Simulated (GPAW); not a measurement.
**BaS: density, localisation and related maps**

```
Ba S
1.0
     6.38750    0.00000    0.00000
     0.00000    6.38750    0.00000
     0.00000    0.00000    6.38750
Ba S
4 4
Direct
  0.00000 0.00000 0.00000
  0.50000 0.50000 0.00000
  0.50000 0.00000 0.50000
  0.00000 0.50000 0.50000
  0.50000 0.00000 0.00000
  0.00000 0.50000 0.00000
  0.00000 0.00000 0.50000
  0.50000 0.50000 0.50000
```

Space group Fm-3m.

These are results of GPAW Kohn-Sham DFT of a periodic cell, PBE, GPAW PAW data sets (gpaw-data 1.2.1) (GPAW), not measurements.

The density is the valence pseudo-density of a PAW calculation; it isn't the true density close to the nuclei.

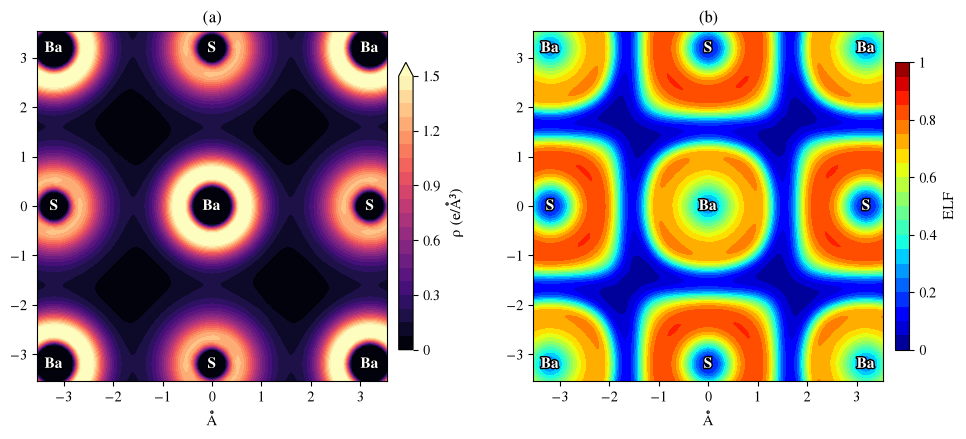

Figure 1. (a) valence charge density (pseudo); (b) ELF on the (001) plane of the conventional cell.

Q: Read the bonding off the picture.

A: The plane passes through Ba and S nuclei.
Ba–S (3.19 Å): the density is about 0.15 e/Å³ at the midpoint; the ELF peaks at about 0.85 in the valence shell of S, 1.0 Å from its nucleus, and drops to about 0.10 between the two atoms (an ionic contact with no shared pair).
Between the atoms the lowest density in this plane is 0.03 e/Å³.
The features right at Ba lie inside the PAW spheres, where the map follows smoothed inner orbitals and isn't to be read closely.

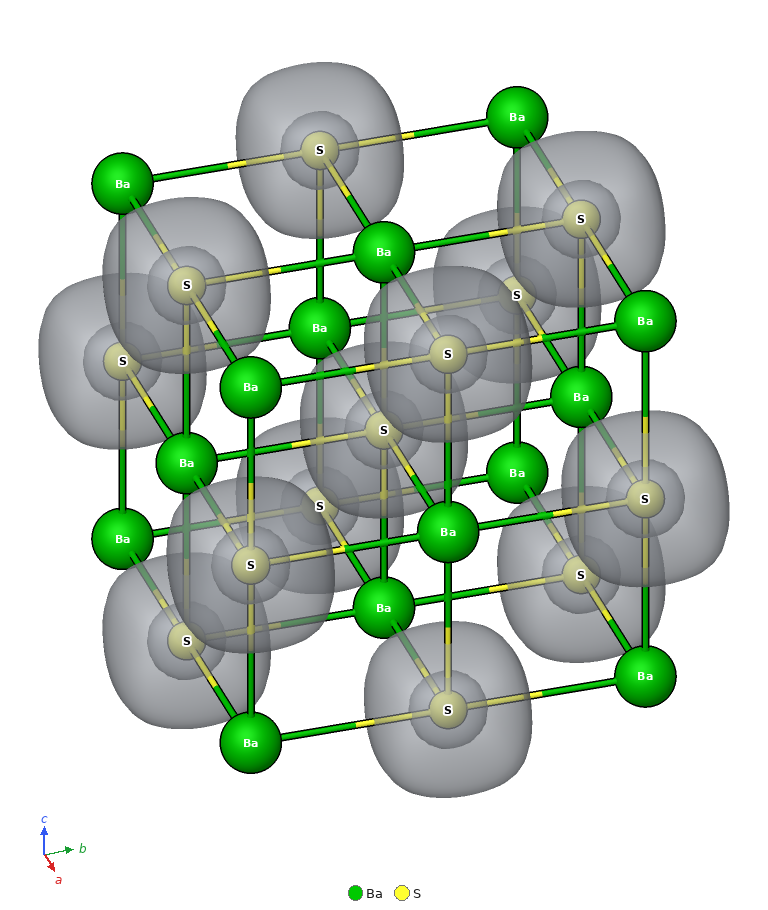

Figure 2. Isosurface of the electron localisation function at 0.7 (grey), seen at an oblique angle. Core shells and regions of very low density are left out. Sticks mark near contacts.

Q: Describe the localisation domains.

A: At this value the surface marks out four regions wrapped around S (the valence shell of each), counted in one cell of 8 atoms. Any copies at cell faces, edges or corners count once.

Q: Metal or insulator at this level of theory?

A: It is gapped, with a Kohn–Sham gap of 2.2 eV on the k-point mesh (the band edges may lie off the mesh, which would make the gap smaller).

Time and hardware: the PBE single point behind this (2 atoms in its input) took 15 s on one thread of Arm Neoverse V1. The host was shared with other jobs, which can slow a run.
